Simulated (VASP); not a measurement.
# Electron bands of Mg₂Sn, by element

Mg₂Sn in the cubic space group Fm3̄m, with a = 6.653 Å. Computed with LDA in VASP (a plane-wave cutoff of 350 eV and 6 × 6 × 6 k-points). The size of the dots shows how much of each state lies on each element, as shares of the weight projected on atoms.

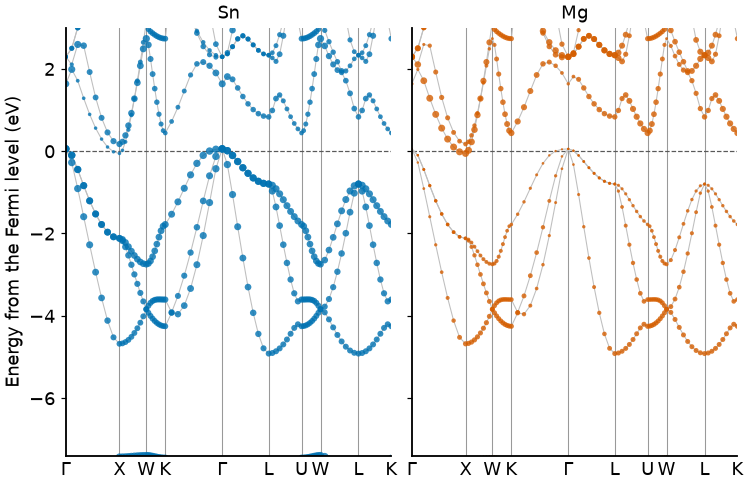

Within 0.3 eV of the Fermi level the states on these lines have 73 % of their weight on Sn and 27 % on Mg. The run leaves out spin–orbit coupling, which for Sn splits and shifts bands noticeably.

Run time: 23 s on 4 MPI ranks of AMD EPYC 7R43 (Zen 3), shared host (VASP, SCF and bands, LDA, Mg2Sn, 3 atoms, k-mesh 6×6×6, cutoff 350 eV).
